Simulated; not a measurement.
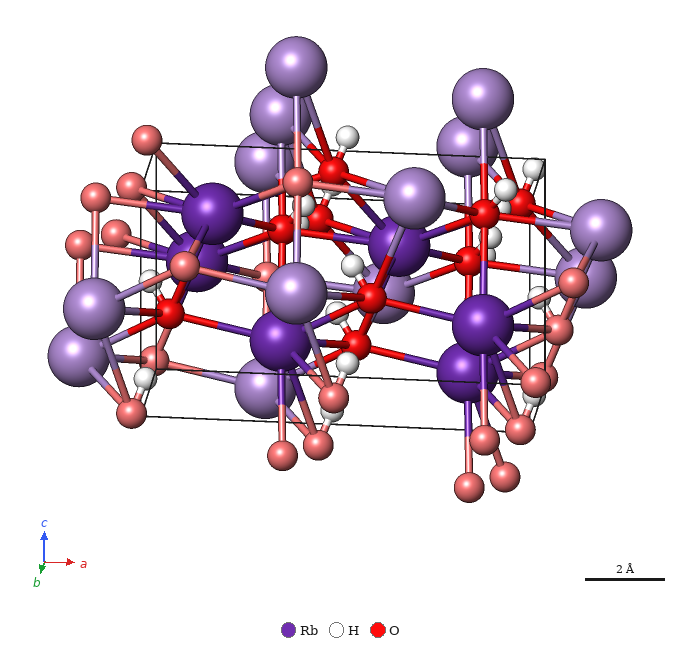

Figure 1. The input geometry (ball-and-stick view of the cell 2 times as large as that of the calculation, set on its symmetry axes, seen at an oblique angle; neighbours outside the cell are drawn fainter).

# Geometry relaxation of Rb₂H₄O₃

System: Rb₂H₄O₃ (9 atoms in the cell).
Method: DFT PBE+D3(BJ), scalar-relativistic, plane waves, PAW, no spin polarisation.

The structure derives from a Materials Project entry. It belongs to a series of runs on one base structure; here: 1 of 2 H2O taken out, relaxed.

**The input**
```yaml
crystal:
  lattice:
    - [2.118874088, -4.9537866128, 0.0435124727]
    - [2.118874088, 4.9537866128, -0.0435124727]
    - [0.0, -0.0461492241, 5.9797156317]
  atoms:
    - { symbol: Rb, position: [0.1596084061, 0.8403915939, 0.2547955374] }
    - { symbol: Rb, position: [0.8555407943, 0.1444592057, 0.6972251529] }
    - { symbol: H, position: [0.5079489133, 0.4920510867, 0.0606455539] }
    - { symbol: H, position: [0.4949537209, 0.5050462791, 0.4928412828] }
    - { symbol: H, position: [0.912744742, 0.69550619, 0.8161314699] }
    - { symbol: H, position: [0.30449381, 0.087255258, 0.8161314699] }
    - { symbol: O, position: [0.1553882308, 0.8446117692, 0.745688076] }
    - { symbol: O, position: [0.5436957827, 0.4563042173, 0.9048154214] }
    - { symbol: O, position: [0.4462889412, 0.5537110588, 0.3529336268] }
basis:
  ecutwfc: 420
kpoints:
  mp_grid: { grid: [6, 6, 4] }
hamiltonian:
  xc: pbe
  dispersion: d3bj
scf:
  occupations: { method: gaussian, width: 0.02 }
output:
  forces: true
  stress: true
  eigenvalues: true
relax:
  adjacent_minimum: "off"
  f_tol: 0.04
  max_steps: 70
  cell: { stress_tol: 0.2 }
```

Run on 2 threads of Arm Neoverse V2, 24 GiB of memory available, shared host.

Launched with:
```bash
dft run input.yaml --threads 2 --pin off --max-ram 5120MiB --backend cpu --events-out ev --progress --plain --runs-dir out
```

**Output**
```
Engine: dft, aarch64-unknown-linux-gnu
Pseudopotentials: kind: paw
Pseudopotential: Rb, paw, valence charge 9, recommended cutoff 420 eV (normal), Rb.paw
Pseudopotential: H, paw, valence charge 1, recommended cutoff 420 eV (normal), H.paw
Pseudopotential: O, paw, valence charge 6, recommended cutoff 420 eV (normal), O.paw
Functional definition: PBE
  parameter kappa = 0.804
  parameter beta = 0.06672455060314922
  exchange = pbe_x(kappa = kappa, mu = beta*pi^2/3)
  correlation = pbe_c(beta = beta)
Crystal: 9 atoms, lattice volume = 125.523 Å³
Basis set: ecut = 420 eV, 2441 PW (Γ), exchange–correlation on 80×80×80 points (8 copies of the dense FFT grid, shifted against one another)
Bands: 29, of which v1, the nominal top of the filled ones, is band 20 counted from 1 (19 counted from 0)
Symmetry: 2 space group operations
Space group: Cm (ITA 8), of the structure as read, at distance tolerance 5.0e-5 Å
k-points: 47 of 144 (time reversal used)
Non-local potential: Rb, projectors of the file, l = 0: 3, l = 1: 2, l = 2: 2
Non-local potential: H, projectors of the file, l = 0: 2, l = 1: 1
Non-local potential: O, projectors of the file, l = 0: 2, l = 1: 2, l = 2: 1
PAW form: soft (Blöchl's): semilocal exchange-correlation on the pseudo side does not see the compensation charge
PAW one-centre angular grid: Rb, 110 points (default); XC on 64 Gauss nodes
PAW one-centre angular grid: H, 110 points (default); XC on 64 Gauss nodes
PAW one-centre angular grid: O, 110 points (default); XC on 64 Gauss nodes
Initial density: superposition of atomic densities (neutral atoms: chi_scale 0, normalization atom), corrected by the library's trained network
Initial wavefunctions: pseudopotential atomic-orbital guess
Functional: x = pbe(κ = 0.804, μ = 0.2195149727645171), c = pbe(β = 0.06672455060314922)
SCF iter   1: F=—  HF=-8304.902309 eV  |F-HF|=—  |Δ(HF+E_count)|=         —  Δρ=2.33e-3  dr2=4.30e-3  ethr=1.77e-3  ⟨swp⟩=7.2  Hψ=7659  notcnv=0  defer=5
preconditioner: auto → Resta (q_TF=auto, 2.255 Å⁻¹)  ε∞=2.8  [insulator: Δε(μ)=3.530 eV  Ē_g=14.988 eV  σ=0.020 eV  W_gap=1.00  n_scr=22 (ndim 8)  ℏωp=19.9 eV  f_vac=0.123  D(μ)=0.00/eV (n_scr^D=0)  ε∞_Penn≈2.8]
SCF iter   2: F=—  HF=-8304.901126 eV  |F-HF|=—  |Δ(HF+E_count)|=   1.18e-3  Δρ=1.18e-3  dr2=1.17e-3  ethr=1.08e-5  ⟨swp⟩=2.8  Hψ=2911  notcnv=0  defer=163
SCF iter   3: F=—  HF=-8304.900911 eV  |F-HF|=—  |Δ(HF+E_count)|=   2.15e-4  Δρ=5.41e-4  dr2=3.44e-4  ethr=2.93e-6  ⟨swp⟩=2.0  Hψ=2091  notcnv=0  defer=163
SCF iter   4: F=—  HF=-8304.900986 eV  |F-HF|=—  |Δ(HF+E_count)|=   7.48e-5  Δρ=1.31e-4  dr2=2.84e-5  ethr=8.60e-7  ⟨swp⟩=2.0  Hψ=2156  notcnv=0  defer=163
SCF iter   5: F=—  HF=-8304.901118 eV  |F-HF|=—  |Δ(HF+E_count)|=   1.32e-4  Δρ=8.21e-5  dr2=7.32e-6  ethr=7.09e-8  ⟨swp⟩=2.0  Hψ=2045  notcnv=0  defer=163
SCF iter   6: F=—  HF=-8304.901119 eV  |F-HF|=—  |Δ(HF+E_count)|=   7.27e-7  Δρ=2.51e-5  dr2=7.11e-7  ethr=1.83e-8  ⟨swp⟩=2.0  Hψ=2046  notcnv=0  defer=163
SCF iter   7: F=-8304.901119 eV  HF=-8304.901119 eV  |F-HF|=3.74e-8  |Δ(HF+E_count)|=   2.96e-7  Δρ=6.11e-6  dr2=4.42e-8  ethr=2.50e-10  ⟨swp⟩=9.4  Hψ=7816  notcnv=0
SCF 1 converged in 7 iterations: F = -8304.901119 eV  dr2 = 4.42e-8
  greatest PAW one-centre occupation: 0.973 electrons in one spin orbital (limit 2), on the Rb atom at site 0 (counted from 0), in its partial waves of l = 0
relax step   1: F+E_penalty+E_count = -8304.90111887 eV  Δ(F+E_penalty+E_count) = +0.000e0 eV  max|allowed force component| = 1.497e-2 eV/Å  Δτ_max = 0.0000 Å  P = -0.177 GPa  Ω = 125.523 Å³  (7 SCF iters, dr2 threshold 1.00e-7 eV, accepted)
Crystal: 9 atoms, lattice volume = 124.194 Å³
Basis set: ecut = 420 eV, 2419 PW (Γ), exchange–correlation on 80×80×80 points (8 copies of the dense FFT grid, shifted against one another)
Initial density: handed on by an earlier stage of this run
Initial wavefunctions: those handed on with the density
iter 1 solved again at ethr=4.49e-6 eV; its pass at ethr=3.10e-3 eV (dr2=1.80e-3 eV) is discarded
SCF iter   1: F=—  HF=-8304.905144 eV  |F-HF|=—  |Δ(HF+E_count)|=         —  Δρ=2.52e-3  dr2=1.94e-3  ethr=4.49e-6  ⟨swp⟩=3.0  Hψ=8239  notcnv=0
preconditioner: auto → Resta (q_TF=auto, 2.259 Å⁻¹)  ε∞=2.8  [insulator: Δε(μ)=3.520 eV  Ē_g=15.020 eV  σ=0.020 eV  W_gap=1.00  n_scr=22 (ndim 8)  ℏωp=20.0 eV  f_vac=0.118  D(μ)=0.00/eV (n_scr^D=0)  ε∞_Penn≈2.8]
SCF iter   2: F=—  HF=-8304.905176 eV  |F-HF|=—  |Δ(HF+E_count)|=   3.22e-5  Δρ=1.27e-3  dr2=5.04e-4  ethr=4.49e-6  ⟨swp⟩=1.0  Hψ=1364  notcnv=0
SCF iter   3: F=—  HF=-8304.905310 eV  |F-HF|=—  |Δ(HF+E_count)|=   1.34e-4  Δρ=4.80e-4  dr2=2.23e-4  ethr=1.26e-6  ⟨swp⟩=2.0  Hψ=2150  notcnv=0
SCF iter   4: F=—  HF=-8304.905401 eV  |F-HF|=—  |Δ(HF+E_count)|=   9.08e-5  Δρ=8.24e-5  dr2=7.70e-6  ethr=5.57e-7  ⟨swp⟩=2.0  Hψ=2152  notcnv=0
SCF iter   5: F=—  HF=-8304.905406 eV  |F-HF|=—  |Δ(HF+E_count)|=   5.67e-6  Δρ=4.57e-5  dr2=2.09e-6  ethr=1.92e-8  ⟨swp⟩=2.0  Hψ=2078  notcnv=0
SCF iter   6: F=—  HF=-8304.905406 eV  |F-HF|=—  |Δ(HF+E_count)|=   7.47e-8  Δρ=1.95e-5  dr2=3.30e-7  ethr=5.23e-9  ⟨swp⟩=2.0  Hψ=2209  notcnv=0
SCF iter   7: F=-8304.905406 eV  HF=-8304.905406 eV  |F-HF|=1.85e-8  |Δ(HF+E_count)|=   4.19e-8  Δρ=5.91e-6  dr2=4.00e-8  ethr=7.52e-10  ⟨swp⟩=6.6  Hψ=6262  notcnv=0
SCF 2 converged in 7 iterations: F = -8304.905406 eV  dr2 = 4.00e-8
relax step   2: F+E_penalty+E_count = -8304.90540637 eV  Δ(F+E_penalty+E_count) = -4.287e-3 eV  max|allowed force component| = 1.957e-2 eV/Å  Δτ_max = 0.0205 Å  P = +0.066 GPa  Ω = 124.194 Å³  energy of the carried Pulay correction = +3.311e-3 eV  (7 SCF iters, dr2 threshold 3.01e-7 eV, accepted)
Basis set: ecut = 420 eV, 2419 PW (Γ), exchange–correlation on 72×72×80 points (8 copies of the dense FFT grid, shifted against one another)
Initial wavefunctions: pseudopotential atomic-orbital guess (no wavefunctions were taken with the density)
iter 1 solved again at ethr=3.48e-7 eV; its pass at ethr=3.10e-3 eV (dr2=1.39e-4 eV) is discarded
SCF iter   1: F=—  HF=-8304.902152 eV  |F-HF|=—  |Δ(HF+E_count)|=         —  Δρ=7.25e-5  dr2=9.24e-7  ethr=3.48e-7  ⟨swp⟩=4.0  Hψ=11765  notcnv=0
preconditioner: auto → Resta (q_TF=auto, 2.259 Å⁻¹)  ε∞=2.8  [insulator: Δε(μ)=3.519 eV  Ē_g=15.027 eV  σ=0.020 eV  W_gap=1.00  n_scr=22 (ndim 8)  ℏωp=20.0 eV  f_vac=0.120  D(μ)=0.00/eV (n_scr^D=0)  ε∞_Penn≈2.8]
SCF iter   2: F=—  HF=-8304.902275 eV  |F-HF|=—  |Δ(HF+E_count)|=   1.23e-4  Δρ=3.60e-5  dr2=3.03e-7  ethr=2.31e-9  ⟨swp⟩=3.0  Hψ=2630  notcnv=0
SCF iter   3: F=—  HF=-8304.902276 eV  |F-HF|=—  |Δ(HF+E_count)|=   5.60e-7  Δρ=1.42e-5  dr2=3.80e-8  ethr=7.58e-10  ⟨swp⟩=2.0  Hψ=1786  notcnv=0
SCF iter   4: F=—  HF=-8304.902276 eV  |F-HF|=—  |Δ(HF+E_count)|=   1.04e-7  Δρ=1.97e-6  dr2=3.66e-9  ethr=9.50e-11  ⟨swp⟩=2.0  Hψ=2209  notcnv=0
SCF iter   5: F=-8304.902276 eV  HF=-8304.902276 eV  |F-HF|=6.75e-10  |Δ(HF+E_count)|=  4.73e-11  Δρ=5.98e-7  dr2=5.19e-10  ethr=3.60e-12  ⟨swp⟩=6.1  Hψ=4742  notcnv=0
SCF 3 converged in 5 iterations: F = -8304.902276 eV  dr2 = 5.19e-10
relax step   3: F+E_penalty+E_count = -8304.90227582 eV  Δ(F+E_penalty+E_count) = +3.131e-3 eV  max|allowed force component| = 2.015e-2 eV/Å  Δτ_max = 0.0000 Å  P = +0.028 GPa  Ω = 124.194 Å³  stress off target by 7.03e-2 GPa  SCF on the basis re-selected at this cell (its energy is not comparable with the rows above)  (5 SCF iters)
```

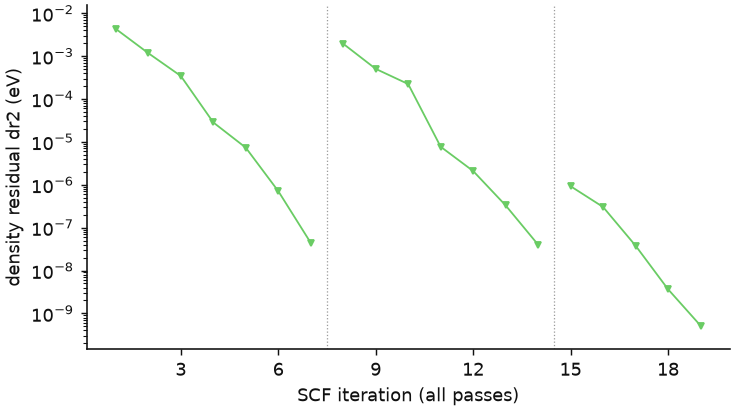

Figure 2. Convergence of the self-consistent field: density residual dr2 against the SCF iteration. The dotted lines part the SCF passes of the relaxation: geometry steps, rejected trials and re-solves on a re-selected basis. The passes take 7, 7 and 5 iterations.

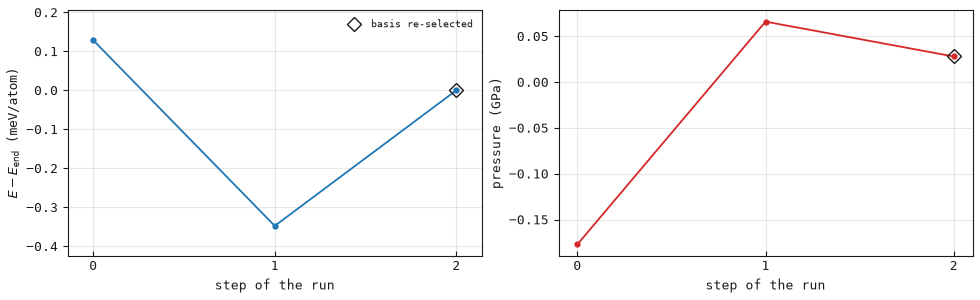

Figure 3. Progress of the relaxation, step by step (the first geometry is step 0 here and step 1 in the log).

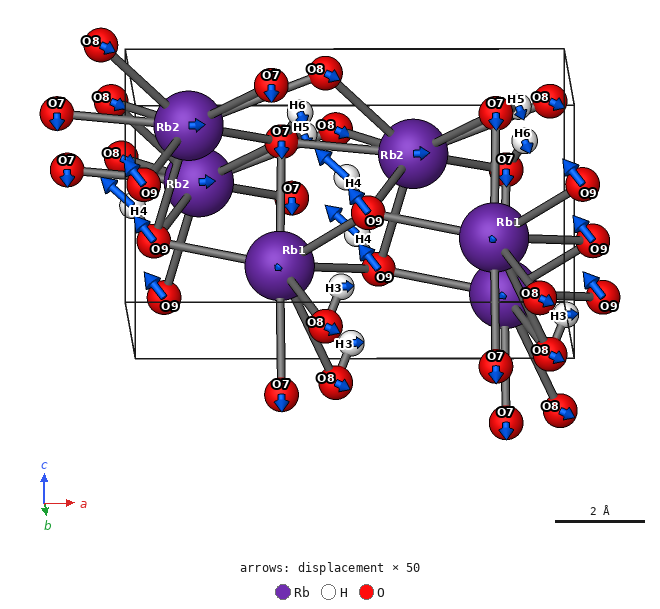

Figure 4. The starting structure with the displacements (without the part carried along by the change of the cell) as blue arrows, magnified 50 times (ball-and-stick view of the cell 2 times as large as that of the calculation, set on its symmetry axes, with bonded neighbours outside it, seen at an oblique angle). The energy falls by 0.5 meV per atom in 1 geometry step. Largest force component: 0.015 eV/Å at the start, 0.02 eV/Å at the end. The pressure goes from −0.18 to 0.03 GPa. The largest move relative to the cell is that of H4, 0.020 Å. Largest moves by element: H 0.020 Å, O 0.016 Å, Rb 0.008 Å. The drawn cell changes as follows: a 9.908 → 9.835 Å (−0.7 %), b 4.238 → 4.236 Å (0.0 %), c 5.980 → 5.963 Å (−0.3 %); the volume changes by −1.1 %. Distances before and after: Rb2–O8 3.311 → 3.286 Å, Rb2–O7 2.990 → 2.975 Å, Rb1–O7 2.935 → 2.920 Å, Rb1–O9 3.043 → 3.029 Å. The space group stays Cm (No. 8). A last SCF at the same geometry on a re-selected plane-wave basis shifts the energy by +0.3 meV per atom. (Atoms are counted from 1 in the order of the input.)

```
basis re-selected at this cell: Δ(F+E_penalty+E_count) = +3.131e-3 eV, ΔP = -0.038 GPa vs the last step (what re-selecting the basis moved, of the pressure what is left beyond the Pulay correction that the steps carried, after the strain that the cell walked since its last selection, with what the two solves' SCF thresholds leave and, on support functions, any second-order correction that the steps lacked; it is no measure of the basis error at this ecutwfc). The dense FFT grid was sized anew with the basis: this SCF ran on 36×36×40 points, the steps before it on 40×40×40, so part of this shift can come from that change (see relax.cell in the input reference). This SCF's stress stands 7.03e-2 GPa from its target on what of the cell is left free (relax.cell.stress_tol is 2.00e-1 GPa) and its largest allowed force component is 2.01e-2 eV/Å (relax.f_tol is 4.00e-2 eV/Å): within both
SCF converged after 5 iterations
Free energy (F): -8304.902276 eV
Harris-Foulkes:  -8304.902276 eV  (|F-HF|=6.75e-10)
Internal energy: -8304.902276 eV  (E = F + TS)
E sigma→0 (E₀):  -8304.902276 eV
Fermi energy:    4.379984 eV
--- Per-component energies (eV) ---
  E_band       = -253.557759
  E_kinetic    = 969.967403
  E_local      = -2530.179233  (includes V_loc(G=0)·N_el)
  E_nonlocal   = 497.108287
  E_hartree    = 799.880654
  E_xc         = -520.996069
  E_vxc        = -605.939070  (∫ρ·V_xc dr)
  E_paw        = -5712.868198  (= ΣΔE_a)
  E_vpaw       = -184.279182  (= ΣTr[D̂ρ^β])
  E_aug_tail   = 0.002713  (compensation charges beyond the density's cutoff)
  E_ewald      = -1806.913804
  E_disp       = -0.904030  (pairwise vdW)
  E_smearing   = -0.000000  (= −TS)
  E_closure    = 0.000000  (closes the sum)
  Σ components = -8304.902276   (vs F -8304.902276, Δ=0.00e0)
--- Forces (eV/Å), atoms counted from 1 ---
  atom   1  Rb     0.00000000    -0.00259061    -0.00296304
  atom   2  Rb     0.00000000     0.00199260    -0.00910014
  atom   3  H      0.00000000    -0.00715765     0.00080811
  atom   4  H      0.00000000     0.00883949     0.00561980
  atom   5  H     -0.00090415     0.00345201     0.00458595
  atom   6  H      0.00090415     0.00345201     0.00458595
  atom   7  O      0.00000000     0.01040955     0.01250199
  atom   8  O      0.00000000    -0.00668853     0.00411695
  atom   9  O      0.00000000    -0.01170508    -0.02014582
  max |Σ_I F_I| component: 9.77e-6 eV/Å
--- Stress (GPa, compression-positive) ---
        0.057779       0.000000       0.000000
        0.000000      -0.030916      -0.036654
        0.000000      -0.036654       0.056978
  P = ⅓ Tr σ = 0.0279 GPa (0.279 kbar)
--- Band table (eV; the first three rows and the last of 47) ---
  k-point 0: bands = ["-22.4550", "-22.3577", "-16.2078", "-14.2350", "-13.7934", "-6.8131", "-6.7015", "-6.5523", "-6.4353", "-6.3856", "-6.3092", "-4.3417", "-2.7030", "-1.0100", "-0.0754", "1.1218", "1.8535", "1.9780", "2.5359", "2.5856", "6.1393", "9.3271", "9.4264", "10.0565", "10.7578", "10.8918", "11.2910", "12.1212", "12.4226"]
  k-point 1: bands = ["-22.4476", "-22.3642", "-16.2161", "-14.2184", "-13.8128", "-6.7659", "-6.6593", "-6.5392", "-6.4605", "-6.3920", "-6.3155", "-4.3553", "-2.5672", "-1.1016", "-0.2878", "1.0313", "1.9044", "1.9648", "2.5041", "2.5507", "6.6360", "8.9807", "9.5098", "10.3694", "10.6312", "11.0994", "11.1254", "11.9861", "12.3319"]
  k-point 2: bands = ["-22.4388", "-22.3721", "-16.2243", "-14.1998", "-13.8342", "-6.7373", "-6.5536", "-6.5252", "-6.5215", "-6.4053", "-6.3227", "-4.3687", "-2.4081", "-1.1792", "-0.5475", "0.9632", "1.9521", "1.9665", "2.4156", "2.5651", "7.4523", "8.3151", "9.4621", "10.2680", "10.7404", "11.4751", "11.7224", "11.8191", "11.9732"]
  k-point 46: bands = ["-22.4305", "-22.3678", "-16.2667", "-14.2128", "-13.8535", "-6.6890", "-6.5946", "-6.5421", "-6.4289", "-6.3927", "-6.3313", "-4.1728", "-2.3591", "-1.2090", "-0.5896", "0.7110", "1.9127", "2.0461", "2.3238", "2.6172", "8.0373", "8.9150", "9.5538", "10.0633", "10.3630", "11.1432", "11.4185", "11.8409", "11.9493"]
--- Relaxed structure (2 steps of the walk, 2 accepted, 1 SCFs on fresh bases) ---
  F+E_penalty+E_count = -8304.90227582 eV   max|allowed force component| = 2.015e-2 eV/Å   (the final SCF, on the basis selected at the relaxed cell)
  cell:  # Å, volume = 124.1942 Å³
    - [2.1180437874568265, -4.917462431507041, 0.0427537600925996]
    - [2.1180437874568265, 4.917462431507041, -0.0427537600925996]
    - [-2.0558978078067606e-18, -0.045046744887052126, 5.962438478540502]
  atoms:
    - { symbol: Rb, position: [0.15982198867910138, 0.8401780113208986, 0.2543895905848033] }
    - { symbol: Rb, position: [0.8547406660137343, 0.14525933398626578, 0.6973209326442933] }
    - { symbol: H, position: [0.5073382939925716, 0.4926617060074284, 0.0607445058539872] }
    - { symbol: H, position: [0.4964512306875933, 0.5035487693124067, 0.4951595847509235] }
    - { symbol: H, position: [0.912342337987719, 0.6956247126182035, 0.8150394940658088] }
    - { symbol: H, position: [0.30437528738179664, 0.08765766201228103, 0.8150394940658088] }
    - { symbol: O, position: [0.15537239485900664, 0.8446276051409933, 0.7442554079204232] }
    - { symbol: O, position: [0.5429922529394076, 0.4570077470605925, 0.9042444983178037] }
    - { symbol: O, position: [0.44722888875906996, 0.55277111124093, 0.355014082796147] }
```

**Trajectory as extended XYZ (Å, eV, eV/Å), 3 frames, from step=1 to step=3**
```
9
Lattice="2.1189 -4.9538 0.0435 2.1189 4.9538 -0.0435 0.0000 -0.0461 5.9797" Properties=species:S:1:pos:R:3:forces:R:3 step=1 energy=-8304.90112 pressure_GPa=-0.18
Rb    2.1189    3.3607    1.4940    0.0000   0.0032   0.0034
Rb    2.1189   -3.5547    4.2001    0.0000   0.0052   0.0043
H     2.1189   -0.0816    0.3633    0.0000   0.0106   0.0033
H     2.1189    0.0273    2.9466    0.0000  -0.0029   0.0061
H     3.4077   -1.1138    4.8897   -0.0150   0.0020  -0.0006
H     0.8301   -1.1138    4.8897    0.0150   0.0020  -0.0006
O     2.1189    3.3799    4.4290    0.0000  -0.0070  -0.0110
O     2.1189   -0.4747    5.4143    0.0000  -0.0047  -0.0073
O     2.1189    0.5159    2.1058    0.0000  -0.0083   0.0024
9
Lattice="2.1180 -4.9175 0.0428 2.1180 4.9175 -0.0428 0.0000 -0.0450 5.9624" Properties=species:S:1:pos:R:3:forces:R:3 step=2 energy=-8304.90541 pressure_GPa=0.07
Rb    2.1180    3.3342    1.4877    0.0000  -0.0026  -0.0030
Rb    2.1180   -3.5203    4.1881    0.0000   0.0020  -0.0091
H     2.1180   -0.0749    0.3628    0.0000  -0.0073   0.0003
H     2.1180    0.0126    2.9521    0.0000   0.0094   0.0050
H     3.4057   -1.1024    4.8689   -0.0004   0.0031   0.0043
H     0.8303   -1.1024    4.8689    0.0004   0.0031   0.0043
O     2.1180    3.3559    4.4081    0.0000   0.0110   0.0129
O     2.1180   -0.4636    5.3952    0.0000  -0.0064   0.0047
O     2.1180    0.5030    2.1122    0.0000  -0.0123  -0.0196
9
Lattice="2.1180 -4.9175 0.0428 2.1180 4.9175 -0.0428 0.0000 -0.0450 5.9624" Properties=species:S:1:pos:R:3:forces:R:3 step=3 energy=-8304.90228 pressure_GPa=0.03
Rb    2.1180    3.3342    1.4877    0.0000  -0.0026  -0.0030
Rb    2.1180   -3.5203    4.1881    0.0000   0.0020  -0.0091
H     2.1180   -0.0749    0.3628    0.0000  -0.0072   0.0008
H     2.1180    0.0126    2.9521    0.0000   0.0088   0.0056
H     3.4057   -1.1024    4.8689   -0.0009   0.0035   0.0046
H     0.8303   -1.1024    4.8689    0.0009   0.0035   0.0046
O     2.1180    3.3559    4.4081    0.0000   0.0104   0.0125
O     2.1180   -0.4636    5.3952    0.0000  -0.0067   0.0041
O     2.1180    0.5030    2.1122    0.0000  -0.0117  -0.0201
```

**Key numbers**

| quantity | value |
| --- | --- |
| outcome | converged |
| space group (tolerance 0.01 Å) | Cm (8) |
| electrons treated | 40 |
| free energy | −8304.9023 eV |
| Fermi energy | 4.380 eV |
| gap on the k-point mesh | 3.52 eV |
| pressure | 0.03 GPa |
| final volume | 124.19 Å³ |
| largest force (length of the vector) at the end | 0.023 eV/Å |
| final cell | a = 5.354 Å, b = 5.354 Å, c = 5.963 Å, α = 90.86°, β = 89.14°, γ = 133.40° |
| wall time | 23 s (CPU time 46 s) |
| peak memory | 0.44 GiB |
